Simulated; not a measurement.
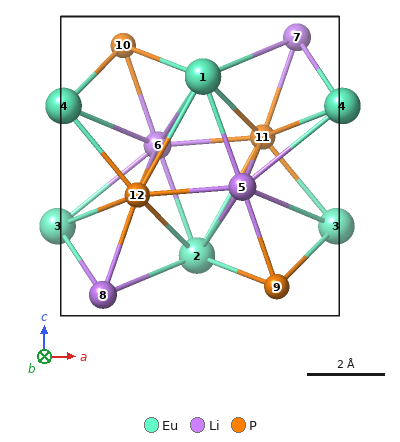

The starting structure (ball-and-stick view of the cell of the calculation, along the b axis; atoms are numbered from 1 in the order of the input). An atom can appear more than once, as a periodic image.

## LiEuP: geometry relaxation (part 1 of 3)

LiEuP (Pnma, 12 atoms in the cell), computed with DFT PBEsol, scalar-relativistic, plane waves, PAW, spin-polarised.

The structure derives from a Materials Project entry. Figures and captions count atoms from 1; the log counts them from 0 in places.

### The program's output
```
Eu: projections on atomic orbitals take those of the free atom [Kr 4d10] 4f7 5s2 5p6 5d0 6s2, of charge +0.00 (hamiltonian.pseudopotentials.projection_atoms); the dataset's partial waves leave at most 1.0e-3 of an orbital's norm unspanned inside its sphere
Engine: dft, aarch64-unknown-linux-gnu
Pseudopotentials: kind: paw
Pseudopotential: Eu, paw, valence charge 17, recommended cutoff 420 eV (normal), Eu.paw
Pseudopotential: Li, paw, valence charge 3, recommended cutoff 420 eV (normal), Li.paw
Pseudopotential: P, paw, valence charge 5, recommended cutoff 420 eV (normal), P.paw
Functional definition: PBEsol
  exchange = pbesol_x
  correlation = pbesol_c
Crystal: 12 atoms, lattice volume = 246.896 Å³
Basis set: ecut = 420 eV, 4821 PW (Γ), exchange–correlation on 100×60×108 points (8 copies of the dense FFT grid, shifted against one another)
Bands: 78, of which v1, the nominal top of the filled ones, is band 50 counted from 1 (49 counted from 0)
Symmetry: 8 space group operations
Space group: Pnma (ITA 62), of the structure as read, at distance tolerance 6.3e-5 Å
Magnetic group: BNS 62.441 (UNI 539), of the structure as read, at distance tolerance 6.3e-5 Å
k-points: 45 of 128
Non-local potential: Eu, projectors of the file, l = 0: 3, l = 1: 2, l = 2: 2, l = 3: 3
Non-local potential: Li, projectors of the file, l = 0: 3, l = 1: 2, l = 2: 1
Non-local potential: P, projectors of the file, l = 0: 2, l = 1: 2, l = 2: 2
PAW form: soft (Blöchl's): semilocal exchange-correlation on the pseudo side does not see the compensation charge
PAW frozen core: Eu, regenerated for the run's functional, and the local potential with it (the file was generated under x = pbe(κ = 0.804, μ = 0.2195149727645171), c = pbe(β = 0.06672455060314922))
PAW frozen core: P, regenerated for the run's functional, and the local potential with it (the file was generated under x = pbe(κ = 0.804, μ = 0.2195149727645171), c = pbe(β = 0.06672455060314922))
PAW one-centre angular grid: Eu, 590 points (default); XC on 64 Gauss nodes
PAW one-centre angular grid: Li, 110 points (default); XC on 64 Gauss nodes
PAW one-centre angular grid: P, 110 points (default); XC on 64 Gauss nodes
Initial density: superposition of atomic densities (chi_scale 0.1, normalization cell, long waves kept (reshape's long-wave potential 0.00 eV rms))
Starting moments: Σ|m| = 29.76 μB on 4 of 12 sites
Initial wavefunctions: pseudopotential atomic-orbital guess
Functional: x = pbesol(κ = 0.804, μ = 0.12345679012345678), c = pbesol(β = 0.046)
SCF iter   1: F=—  HF=-38435.628750 eV  |F-HF|=—  |Δ(HF+E_count)|=         —  Δρ=2.55e-1 (↑2.55e-1 ↓1.82e-1)  dr2=1.39e1  dr2_m=1.08e2  M=28.001 μB ∫|m|=29.383 μB  β_m=1.00  ethr=3.10e-3  ⟨swp⟩=7.7  Hψ=31490  notcnv=0  defer=49
preconditioner: auto → Resta (q_TF=auto, 2.347 Å⁻¹)  ε∞=6.0  [insulator: Δε(μ)=0.113 eV  Ē_g=9.685 eV  σ=0.050 eV  W_gap=0.88  n_scr=54 (ndim 8)  ℏωp=21.7 eV  f_vac=0.000  D(μ)=0.08/eV (n_scr^D=0)  ε∞_Penn≈6.0]
spin=Collinear: Resta preconditioning applied to the charge; magnetization (m = ρ↑ − ρ↓) channel mixes plain (no charge-response kernel on spin).
SCF iter   2: F=—  HF=-38411.755964 eV  |F-HF|=—  |Δ(HF+E_count)|=    2.39e1  Δρ=3.86e-2 (↑3.86e-2 ↓2.03e-2)  dr2=1.69e0  dr2_m=1.75e0  M=28.000 μB ∫|m|=28.908 μB  β_m=1.00  ethr=3.10e-3  ⟨swp⟩=4.1  Hψ=18514  notcnv=0  defer=783
preconditioner: auto → Kerker (q_TF=auto, 2.347 Å⁻¹)  [metal: Δε(μ)=0.029 eV  Ē_g=9.931 eV  σ=0.050 eV  W_gap=0.30  n_scr=54 (ndim 8)  ℏωp=21.7 eV  f_vac=0.000  D(μ)=0.85/eV (n_scr^D=0)]
spin=Collinear: Kerker preconditioning applied to the charge; magnetization (m = ρ↑ − ρ↓) channel mixes plain (no charge-response kernel on spin).
SCF iter   3: F=—  HF=-38421.335628 eV  |F-HF|=—  |Δ(HF+E_count)|=    9.58e0  Δρ=7.33e-3 (↑7.33e-3 ↓6.06e-3)  dr2=4.11e-1  dr2_m=2.77e-2  M=28.000 μB ∫|m|=28.749 μB  β_m=0.30  ethr=1.69e-3  ⟨swp⟩=4.7  Hψ=16864  notcnv=0  defer=774
SCF iter   4: F=—  HF=-38432.655396 eV  |F-HF|=—  |Δ(HF+E_count)|=    1.13e1  Δρ=1.24e-2 (↑1.24e-2 ↓6.68e-3)  dr2=6.63e-1  dr2_m=5.23e-2  M=28.000 μB ∫|m|=28.789 μB  β_m=1.00  ethr=4.11e-4  ⟨swp⟩=4.0  Hψ=14989  notcnv=0  defer=772
SCF iter   5: F=—  HF=-38438.473725 eV  |F-HF|=—  |Δ(HF+E_count)|=    5.82e0  Δρ=3.17e-2 (↑3.17e-2 ↓2.88e-3)  dr2=1.86e0  dr2_m=6.52e-1  M=27.965 μB ∫|m|=28.550 μB  β_m=0.30  ethr=4.11e-4  ⟨swp⟩=6.0  Hψ=22197  notcnv=0  defer=785
SCF iter   6: F=—  HF=-38440.362026 eV  |F-HF|=—  |Δ(HF+E_count)|=    1.89e0  Δρ=2.51e-3 (↑1.81e-3 ↓2.51e-3)  dr2=1.94e-2  dr2_m=2.69e-3  M=28.000 μB ∫|m|=28.745 μB  β_m=1.00  ethr=4.11e-4  ⟨swp⟩=4.5  Hψ=14447  notcnv=0  defer=792
SCF iter   7: F=—  HF=-38441.590048 eV  |F-HF|=—  |Δ(HF+E_count)|=    1.23e0  Δρ=1.81e-2 (↑1.81e-2 ↓9.30e-4)  dr2=6.57e-1  dr2_m=1.99e-1  M=27.994 μB ∫|m|=28.677 μB  β_m=0.30  ethr=1.94e-5  ⟨swp⟩=5.3  Hψ=18140  notcnv=0  defer=795
SCF iter   8: F=—  HF=-38442.007358 eV  |F-HF|=—  |Δ(HF+E_count)|=   4.17e-1  Δρ=6.78e-3 (↑6.78e-3 ↓1.23e-3)  dr2=1.34e-1  dr2_m=1.97e-2  M=28.000 μB ∫|m|=28.744 μB  β_m=1.00  ethr=1.94e-5  ⟨swp⟩=3.4  Hψ=14018  notcnv=0  defer=754
SCF iter   9: F=—  HF=-38442.290874 eV  |F-HF|=—  |Δ(HF+E_count)|=   2.84e-1  Δρ=3.15e-3 (↑1.59e-3 ↓3.15e-3)  dr2=4.82e-2  dr2_m=1.65e-3  M=28.000 μB ∫|m|=28.792 μB  β_m=1.00  ethr=1.94e-5  ⟨swp⟩=2.8  Hψ=12574  notcnv=0  defer=749
SCF iter  10: F=—  HF=-38442.366300 eV  |F-HF|=—  |Δ(HF+E_count)|=   7.54e-2  Δρ=2.41e-3 (↑2.41e-3 ↓1.79e-3)  dr2=8.34e-4  dr2_m=9.93e-3  M=28.000 μB ∫|m|=28.819 μB  β_m=1.00  ethr=1.94e-5  ⟨swp⟩=2.8  Hψ=11695  notcnv=0  defer=748
SCF iter  11: F=—  HF=-38442.401668 eV  |F-HF|=—  |Δ(HF+E_count)|=   3.54e-2  Δρ=1.01e-3 (↑1.01e-3 ↓9.44e-5)  dr2=2.33e-3  dr2_m=5.23e-4  M=28.000 μB ∫|m|=28.804 μB  β_m=1.00  ethr=8.34e-7  ⟨swp⟩=2.6  Hψ=13379  notcnv=0  defer=742
SCF iter  12: F=—  HF=-38442.437096 eV  |F-HF|=—  |Δ(HF+E_count)|=   3.54e-2  Δρ=1.57e-3 (↑1.57e-3 ↓9.09e-5)  dr2=4.76e-3  dr2_m=1.53e-3  M=28.000 μB ∫|m|=28.783 μB  β_m=0.30  ethr=8.34e-7  ⟨swp⟩=3.0  Hψ=13134  notcnv=0  defer=745
Mixer restart at iter 12: flushing history
spin-set hold released at iteration 12 (site moments contracting): the magnetisation degrees of freedom join the quasi-Newton model from the next iteration; the mixer history was flushed
SCF iter  13: F=—  HF=-38442.455641 eV  |F-HF|=—  |Δ(HF+E_count)|=   1.85e-2  Δρ=1.11e-3 (↑1.11e-3 ↓1.75e-4)  dr2=3.12e-3  dr2_m=5.54e-4  M=28.000 μB ∫|m|=28.795 μB  β_m=0.65  ethr=8.34e-7  ⟨swp⟩=2.5  Hψ=12608  notcnv=0  defer=742
SCF iter  14: F=—  HF=-38442.471807 eV  |F-HF|=—  |Δ(HF+E_count)|=   1.62e-2  Δρ=1.74e-3 (↑1.74e-3 ↓1.81e-4)  dr2=5.12e-3  dr2_m=2.06e-3  M=28.000 μB ∫|m|=28.779 μB  β_m=0.66  ethr=8.34e-7  ⟨swp⟩=3.0  Hψ=13218  notcnv=0  defer=743
SCF iter  15: F=—  HF=-38442.474342 eV  |F-HF|=—  |Δ(HF+E_count)|=   2.53e-3  Δρ=4.26e-4 (↑4.26e-4 ↓8.85e-5)  dr2=2.51e-4  dr2_m=1.47e-4  M=28.000 μB ∫|m|=28.784 μB  β_m=0.83  ethr=8.34e-7  ⟨swp⟩=2.0  Hψ=10564  notcnv=0  defer=742
SCF iter  16: F=—  HF=-38442.474322 eV  |F-HF|=—  |Δ(HF+E_count)|=   1.98e-5  Δρ=2.55e-5 (↑2.55e-5 ↓3.58e-6)  dr2=2.00e-6  dr2_m=3.26e-7  M=28.000 μB ∫|m|=28.785 μB  β_m=0.74  ethr=2.51e-7  ⟨swp⟩=2.1  Hψ=8029  notcnv=0  defer=742
SCF iter  17: F=—  HF=-38442.474245 eV  |F-HF|=—  |Δ(HF+E_count)|=   7.77e-5  Δρ=7.74e-6 (↑7.74e-6 ↓2.29e-6)  dr2=1.87e-7  dr2_m=2.96e-8  M=28.000 μB ∫|m|=28.785 μB  β_m=0.87  ethr=2.00e-9  ⟨swp⟩=2.8  Hψ=12166  notcnv=0  defer=742
SCF iter  18: F=—  HF=-38442.474245 eV  |F-HF|=—  |Δ(HF+E_count)|=   1.92e-8  Δρ=5.72e-6 (↑5.72e-6 ↓1.04e-6)  dr2=9.77e-8  dr2_m=1.36e-8  M=28.000 μB ∫|m|=28.785 μB  β_m=0.75  ethr=1.00e-10  ⟨swp⟩=16.0  Hψ=39309  notcnv=0
iter 19 did not close the SCF: its close was put off until two iterations running show no level that it waits for move by more than its bar (scf_convergence_deferred on its scf_iter line)
SCF iter  19: F=-38442.474245 eV  HF=-38442.474245 eV  |F-HF|=1.91e-9  |Δ(HF+E_count)|=   1.51e-8  Δρ=1.23e-6 (↑1.23e-6 ↓3.81e-7)  dr2=5.50e-9  dr2_m=8.14e-10  M=28.000 μB ∫|m|=28.785 μB  β_m=0.88  ethr=9.77e-11  ⟨swp⟩=4.1  Hψ=19043  notcnv=0
SCF iter  20: F=-38442.474245 eV  HF=-38442.474245 eV  |F-HF|=4.73e-10  |Δ(HF+E_count)|=  3.35e-10  Δρ=3.84e-7 (↑3.84e-7 ↓1.29e-7)  dr2=7.14e-10  dr2_m=6.47e-11  M=28.000 μB ∫|m|=28.785 μB  ethr=5.50e-12  ⟨swp⟩=1.0  Hψ=17897  notcnv=0
SCF 1 converged in 20 iterations: F = -38442.474245 eV  dr2 = 7.14e-10
  greatest PAW one-centre occupation: 1.000 electrons in one spin orbital (limit 2), on the Eu atom at site 3 (counted from 0), in its partial waves of l = 0
relax step   1: F+E_penalty+E_count = -38442.47424472 eV  Δ(F+E_penalty+E_count) = +0.000e0 eV  max|allowed force component| = 9.363e-2 eV/Å  Δτ_max = 0.0000 Å  P = -3.336 GPa  Ω = 246.896 Å³  (20 SCF iters, dr2 threshold 1.00e-7 eV, accepted)
Crystal: 12 atoms, lattice volume = 220.283 Å³
Basis set: ecut = 420 eV, 4291 PW (Γ), exchange–correlation on 100×60×108 points (8 copies of the dense FFT grid, shifted against one another)
Initial density: handed on by an earlier stage of this run
Starting moments: Σ|m| = 29.76 μB on 4 of 12 sites; this step starts from the density that it was given
Initial wavefunctions: those handed on with the density
iter 1 solved again at ethr=7.13e-4 eV; its pass at ethr=3.10e-3 eV (dr2=7.13e-1 eV) is discarded
SCF iter   1: F=—  HF=-38441.897876 eV  |F-HF|=—  |Δ(HF+E_count)|=         —  Δρ=2.61e-2 (↑2.61e-2 ↓2.43e-2)  dr2=7.27e-1  dr2_m=1.06e0  M=27.990 μB ∫|m|=28.683 μB  β_m=0.30  ethr=7.13e-4  ⟨swp⟩=2.2  Hψ=38903  notcnv=0
preconditioner: auto → Kerker (q_TF=auto, 2.392 Å⁻¹)  [metal: Δε(μ)=0.003 eV  Ē_g=10.626 eV  σ=0.050 eV  W_gap=0.03  n_scr=46 (ndim 8)  ℏωp=22.9 eV  f_vac=0.000  D(μ)=7.78/eV (n_scr^D=68)]
spin=Collinear: Kerker preconditioning applied to the charge; magnetization (m = ρ↑ − ρ↓) channel mixes plain (no charge-response kernel on spin).
SCF iter   2: F=—  HF=-38442.234854 eV  |F-HF|=—  |Δ(HF+E_count)|=   3.37e-1  Δρ=2.77e-2 (↑2.77e-2 ↓1.74e-2)  dr2=3.66e-1  dr2_m=1.00e0  M=28.000 μB ∫|m|=28.840 μB  β_m=0.32  ethr=7.13e-4  ⟨swp⟩=3.6  Hψ=15376  notcnv=0  defer=7
SCF iter   3: F=—  HF=-38442.363985 eV  |F-HF|=—  |Δ(HF+E_count)|=   1.29e-1  Δρ=1.33e-2 (↑1.33e-2 ↓1.32e-2)  dr2=1.60e-1  dr2_m=3.08e-1  M=27.999 μB ∫|m|=28.733 μB  β_m=0.17  ethr=3.66e-4  ⟨swp⟩=3.3  Hψ=14559  notcnv=0  defer=359
SCF iter   4: F=—  HF=-38442.492992 eV  |F-HF|=—  |Δ(HF+E_count)|=   1.29e-1  Δρ=7.84e-3 (↑7.84e-3 ↓7.44e-3)  dr2=1.82e-2  dr2_m=1.15e-1  M=28.000 μB ∫|m|=28.766 μB  β_m=0.53  ethr=1.60e-4  ⟨swp⟩=2.5  Hψ=11903  notcnv=0  defer=400
SCF iter   5: F=—  HF=-38442.557730 eV  |F-HF|=—  |Δ(HF+E_count)|=   6.47e-2  Δρ=2.68e-4 (↑2.68e-4 ↓2.38e-4)  dr2=9.52e-4  dr2_m=2.52e-5  M=28.000 μB ∫|m|=28.755 μB  β_m=0.73  ethr=1.82e-5  ⟨swp⟩=2.0  Hψ=12879  notcnv=0  defer=408
SCF iter   6: F=—  HF=-38442.557568 eV  |F-HF|=—  |Δ(HF+E_count)|=   1.62e-4  Δρ=1.06e-4 (↑1.06e-4 ↓9.59e-5)  dr2=2.07e-4  dr2_m=3.78e-6  M=28.000 μB ∫|m|=28.753 μB  β_m=0.87  ethr=9.52e-7  ⟨swp⟩=2.6  Hψ=9775  notcnv=0  defer=409
SCF iter   7: F=—  HF=-38442.557527 eV  |F-HF|=—  |Δ(HF+E_count)|=   4.13e-5  Δρ=5.55e-5 (↑5.55e-5 ↓1.98e-5)  dr2=9.06e-6  dr2_m=1.70e-6  M=28.000 μB ∫|m|=28.752 μB  β_m=0.81  ethr=2.07e-7  ⟨swp⟩=2.7  Hψ=9806  notcnv=0  defer=409
SCF iter   8: F=—  HF=-38442.557528 eV  |F-HF|=—  |Δ(HF+E_count)|=   1.38e-6  Δρ=1.03e-4 (↑1.03e-4 ↓8.85e-6)  dr2=1.98e-5  dr2_m=5.02e-6  M=28.000 μB ∫|m|=28.751 μB  β_m=0.81  ethr=9.06e-9  ⟨swp⟩=2.3  Hψ=9674  notcnv=0  defer=409
iter 9 did not close the SCF: its close was put off until two iterations running show no level that it waits for move by more than its bar (scf_convergence_deferred on its scf_iter line)
SCF iter   9: F=-38442.557527 eV  HF=-38442.557527 eV  |F-HF|=1.32e-8  |Δ(HF+E_count)|=   1.69e-6  Δρ=5.26e-6 (↑5.26e-6 ↓2.70e-6)  dr2=8.83e-8  dr2_m=1.54e-8  M=28.000 μB ∫|m|=28.752 μB  β_m=0.78  ethr=1.20e-9  ⟨swp⟩=10.8  Hψ=39534  notcnv=0
iter 10 did not close the SCF: its close was put off until two iterations running show no level that it waits for move by more than its bar (scf_convergence_deferred on its scf_iter line)
SCF iter  10: F=-38442.557527 eV  HF=-38442.557527 eV  |F-HF|=1.29e-7  |Δ(HF+E_count)|=   1.96e-8  Δρ=9.38e-6 (↑9.38e-6 ↓1.43e-6)  dr2=1.63e-7  dr2_m=4.53e-8  M=28.000 μB ∫|m|=28.752 μB  β_m=0.78  ethr=8.83e-11  ⟨swp⟩=1.1  Hψ=18503  notcnv=0
SCF iter  11: F=-38442.557527 eV  HF=-38442.557527 eV  |F-HF|=1.47e-9  |Δ(HF+E_count)|=   6.52e-9  Δρ=7.28e-7 (↑7.28e-7 ↓5.31e-7)  dr2=3.93e-9  dr2_m=1.51e-10  M=28.000 μB ∫|m|=28.752 μB  ethr=8.83e-11  ⟨swp⟩=1.5  Hψ=17124  notcnv=0
SCF 2 converged in 11 iterations: F = -38442.557527 eV  dr2 = 3.93e-9
[... from here on the iterations of each SCF are left out, up to the last one ...]
relax step   2: F+E_penalty+E_count = -38442.55752675 eV  Δ(F+E_penalty+E_count) = -8.328e-2 eV  max|allowed force component| = 1.587e-1 eV/Å  Δτ_max = 0.0604 Å  P = +2.982 GPa  Ω = 220.283 Å³  energy of the carried Pulay correction = +9.525e-3 eV  (11 SCF iters, dr2 threshold 1.20e-6 eV, accepted)
Crystal: 12 atoms, lattice volume = 231.831 Å³
Basis set: ecut = 420 eV, 4533 PW (Γ), exchange–correlation on 100×60×108 points (8 copies of the dense FFT grid, shifted against one another)
preconditioner: auto → Kerker (q_TF=auto, 2.372 Å⁻¹)  [metal: Δε(μ)=0.015 eV  Ē_g=10.525 eV  σ=0.050 eV  W_gap=0.17  n_scr=46 (ndim 8)  ℏωp=22.4 eV  f_vac=0.000  D(μ)=2.80/eV (n_scr^D=8)]
spin=Collinear: Kerker preconditioning applied to the charge; magnetization (m = ρ↑ − ρ↓) channel mixes plain (no charge-response kernel on spin).
SCF 3 converged in 9 iterations: F = -38442.669210 eV  dr2 = 3.28e-8
relax step   3: F+E_penalty+E_count = -38442.66920973 eV  Δ(F+E_penalty+E_count) = -1.117e-1 eV  max|allowed force component| = 5.289e-2 eV/Å  Δτ_max = 0.0377 Å  P = -0.329 GPa  Ω = 231.831 Å³  energy of the carried Pulay correction = +5.261e-3 eV  (9 SCF iters, dr2 threshold 1.20e-6 eV, accepted)
Crystal: 12 atoms, lattice volume = 230.687 Å³
preconditioner: auto → Kerker (q_TF=auto, 2.373 Å⁻¹)  [metal: Δε(μ)=0.018 eV  Ē_g=10.550 eV  σ=0.050 eV  W_gap=0.20  n_scr=46 (ndim 8)  ℏωp=22.4 eV  f_vac=0.000  D(μ)=4.07/eV (n_scr^D=22)]
spin=Collinear: Kerker preconditioning applied to the charge; magnetization (m = ρ↑ − ρ↓) channel mixes plain (no charge-response kernel on spin).
SCF 4 converged in 8 iterations: F = -38442.668717 eV  dr2 = 6.26e-8
relax step   4: F+E_penalty+E_count = -38442.66871669 eV  Δ(F+E_penalty+E_count) = +4.930e-4 eV  max|allowed force component| = 7.292e-2 eV/Å  Δτ_max = 0.0332 Å  P = -0.088 GPa  Ω = 230.687 Å³  energy of the carried Pulay correction = +5.675e-3 eV  (8 SCF iters, dr2 threshold 4.32e-7 eV, rejected (line search))
Crystal: 12 atoms, lattice volume = 230.618 Å³
Basis set: ecut = 420 eV, 4517 PW (Γ), exchange–correlation on 100×60×108 points (8 copies of the dense FFT grid, shifted against one another)
preconditioner: auto → Kerker (q_TF=auto, 2.374 Å⁻¹)  [metal: Δε(μ)=0.027 eV  Ē_g=10.551 eV  σ=0.050 eV  W_gap=0.29  n_scr=46 (ndim 8)  ℏωp=22.4 eV  f_vac=0.000  D(μ)=3.91/eV (n_scr^D=20)]
spin=Collinear: Kerker preconditioning applied to the charge; magnetization (m = ρ↑ − ρ↓) channel mixes plain (no charge-response kernel on spin).
SCF 5 converged in 12 iterations: F = -38442.674102 eV  dr2 = 3.31e-12
```

The PBEsol cell relaxation behind this (12 atoms in its input) took 2.9 min on 8 threads of Arm Neoverse V2, with a peak memory of 1.9 GiB. Command: `dft run input.yaml --threads 8 --pin off --max-ram 14336MiB --backend cpu --events-out ev --progress --plain --runs-dir out`. The host was shared, and the program was a development build.
